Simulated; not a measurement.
**LiMg5 (P-62m): convergence test of the plane-wave cutoff from a Python script**

How high a cutoff does LiMg5 (P-62m) need? A script is to give a convergence test of the plane-wave cutoff; the system is LiMg5 (P-62m).

Computed with an electronic-structure code, driven from Python. Level of theory: DFT r2SCAN, plane waves, PAW.

### 1 The structure

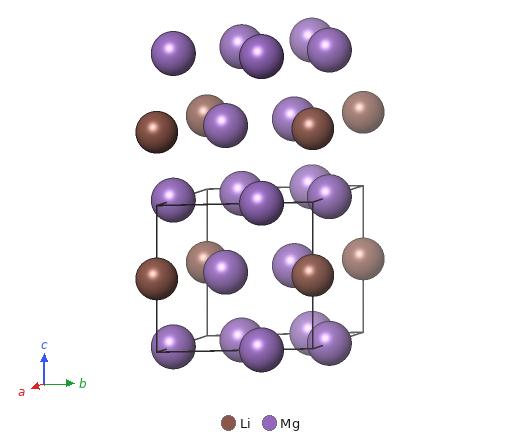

The structure that the script starts from, seen slightly off an axis (lithium brown, magnesium purple). 1×1×2 cells are drawn. Atoms on cell faces are repeated.

The script holds or builds the structure itself.

### 2 Script

ecut.py

```python
"""Convergence of LiMg5 with the plane-wave cutoff."""

import dft as az
from tabulate import tabulate


def main() -> None:
    lattice = az.Lattice.of(
        (5.47299, 0.0, 0.0),
        (-2.7365, 4.73975, 0.0),
        (0.0, 0.0, 5.06996),
    )
    sites = [
        ("Li", (0.0, 0.0, 0.5)),
        ("Mg", (0.0, 0.67142, 0.0)),
        ("Mg", (0.67142, 0.0, 0.0)),
        ("Mg", (0.32858, 0.32858, 0.0)),
        ("Mg", (2 / 3, 1 / 3, 0.5)),
        ("Mg", (1 / 3, 2 / 3, 0.5)),
    ]
    structure = az.Crystal(lattice=lattice)
    for symbol, position in sites:
        structure = structure.atom(symbol, position)

    calc = (
        structure.calculation()
        .occupations("Marzari-Vanderbilt", width=0.1)
        .kpoints(5)
        .functional(az.Functional.R2SCAN)
        .stress()
    )

    rows = []
    for value in [250, 300, 350, 400, 450, 500]:
        r = calc.basis(value).run(threads=1, backend="cpu").report
        rows.append((value, r["free_energy_ev"] / len(r["lattice"]["sites"]), r["n_iterations"], sum(r["stress_gpa"][i][i] for i in range(3)) / 3, r["n_pw"]))

    print(tabulate(rows, headers=["cutoff (eV)", "F/atom (eV)", "iterations", "P (GPa)", "plane waves"], floatfmt=".4f", tablefmt="github"))

    # differences from the last row
    for row in rows[:-1]:
        shift = 1000 * (row[1] - rows[-1][1])
        print(f"{row[0]}: {shift:+.2f} meV/atom" + ("  (within 1 meV)" if abs(shift) < 1 else ""))


if __name__ == "__main__":
    main()
```

### 3 The input behind the calls

The package turns the script's settings into the engine's input (first run):

```yaml
crystal:
  lattice:
    - [5.47299, 0.0, 0.0]
    - [-2.7365, 4.73975, 0.0]
    - [0.0, 0.0, 5.06996]
  atoms:
    - { symbol: Li, position: [0.0, 0.0, 0.5] }
    - { symbol: Mg, position: [0.0, 0.67142, 0.0] }
    - { symbol: Mg, position: [0.67142, 0.0, 0.0] }
    - { symbol: Mg, position: [0.32858, 0.32858, 0.0] }
    - { symbol: Mg, position: [0.6666666666666666, 0.3333333333333333, 0.5] }
    - { symbol: Mg, position: [0.3333333333333333, 0.6666666666666666, 0.5] }
basis:
  ecutwfc: 250.0
kpoints:
  mp_grid:
    grid: [5, 5, 5]
hamiltonian:
  xc: r2scan
scf:
  occupations:
    method: cold
    width: 0.1
output:
  stress: true
```

### 4 Running it

Started as:

```bash
$ python ecut.py
```

Output:

```text
DeckWarning: basis.ecutwfc = 250 eV is below the records' recommended 500 eV, and the density's cutoff is lower with it unless basis.ecutrho_ratio is high enough to keep the records' density cutoff: compare with a run at a higher cutoff
DeckWarning: basis.ecutwfc = 300 eV is below the records' recommended 500 eV, and the density's cutoff is lower with it unless basis.ecutrho_ratio is high enough to keep the records' density cutoff: compare with a run at a higher cutoff
DeckWarning: basis.ecutwfc = 350 eV is below the records' recommended 500 eV, and the density's cutoff is lower with it unless basis.ecutrho_ratio is high enough to keep the records' density cutoff: compare with a run at a higher cutoff
DeckWarning: basis.ecutwfc = 400 eV is below the records' recommended 500 eV, and the density's cutoff is lower with it unless basis.ecutrho_ratio is high enough to keep the records' density cutoff: compare with a run at a higher cutoff
DeckWarning: basis.ecutwfc = 450 eV is below the records' recommended 500 eV, and the density's cutoff is lower with it unless basis.ecutrho_ratio is high enough to keep the records' density cutoff: compare with a run at a higher cutoff
|   cutoff (eV) |   F/atom (eV) |   iterations |   P (GPa) |   plane waves |
|---------------|---------------|--------------|-----------|---------------|
|           250 |    -1639.3629 |            6 |    0.0352 |          1171 |
|           300 |    -1639.5297 |            6 |    0.0803 |          1557 |
|           350 |    -1639.5480 |            6 |    0.1316 |          1953 |
|           400 |    -1639.5500 |            6 |    0.1349 |          2375 |
|           450 |    -1639.5505 |            6 |    0.1364 |          2837 |
|           500 |    -1639.5510 |            6 |    0.1331 |          3319 |
250: +188.12 meV/atom
300: +21.28 meV/atom
350: +3.03 meV/atom
400: +0.98 meV/atom  (within 1 meV)
450: +0.50 meV/atom  (within 1 meV)
```

(Warnings from the package without file and line.)

It took 41 s on 1 thread of Arm Neoverse V2, shared host; peak memory 0.65 GiB.

### 5 What changed from run to run

The engine's inputs for some of the other runs:

Run 3, against run 1:

```diff
@@ -14 +14 @@
-  ecutwfc: 250.0
+  ecutwfc: 350.0
```

Run 5, against run 1:

```diff
@@ -14 +14 @@
-  ecutwfc: 250.0
+  ecutwfc: 450.0
```

Run 6, against run 1:

```diff
@@ -14 +14 @@
-  ecutwfc: 250.0
+  ecutwfc: 500.0
```

### 6 The engine's runs

From the records of these 6 runs:

```
run  cutoff (eV)  energy from run 6 (meV/atom)  pressure (GPa)  SCF cycles  CPU time (s)
  1          250                        188.12            0.04           6           4.3
  2          300                         21.28            0.08           6           5.3
  3          350                          3.03            0.13           6           5.9
  4          400                          0.98            0.13           6             7
  5          450                          0.50            0.14           6           8.4
  6          500                          0.00            0.13           6           9.5
```

Energies are free energies F = E - TS of the smeared occupations. 

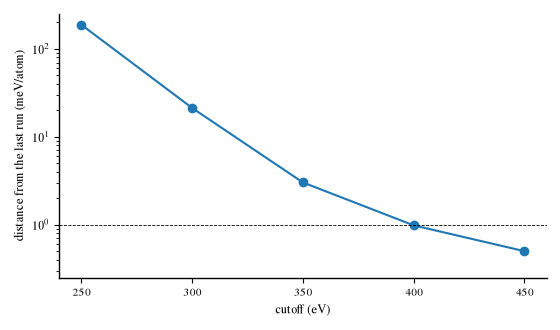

How far each run lies from the last one; the dashed line marks 1 meV/atom.

### 7 Summary of results

```
                              quantity           value
                         runs compared               6
       last run but one, from the last  +0.50 meV/atom
within 5 meV/atom of the last run from             350
```

Runs 1, 2, 3, 4, 5: each has a cutoff under the recommended one, so what rests on them isn't a property of the system. From 400 eV on it stays within 1 meV an atom of the value at 500 eV; the first row (250 eV) is off by 188.1 meV and the last but one by 0.50 meV. The energy falls steadily, as expected when plane waves are added. The pressure moves from 0.04 to 0.13 GPa (the program's stress holds a Pulay correction, so it settles early). The last run costs about 2.2 times the first. Reading the output:
- The mesh is modest for a metal, so energies can be off by several to tens of meV an atom and pressures by half a GPa or more; differences at equal mesh fare better.
- Pressure is positive in compression.
- The structure comes from a database of computed cells and needn't be a stable or known phase.
- Shifts are counted from the last row, which is itself no proven limit.
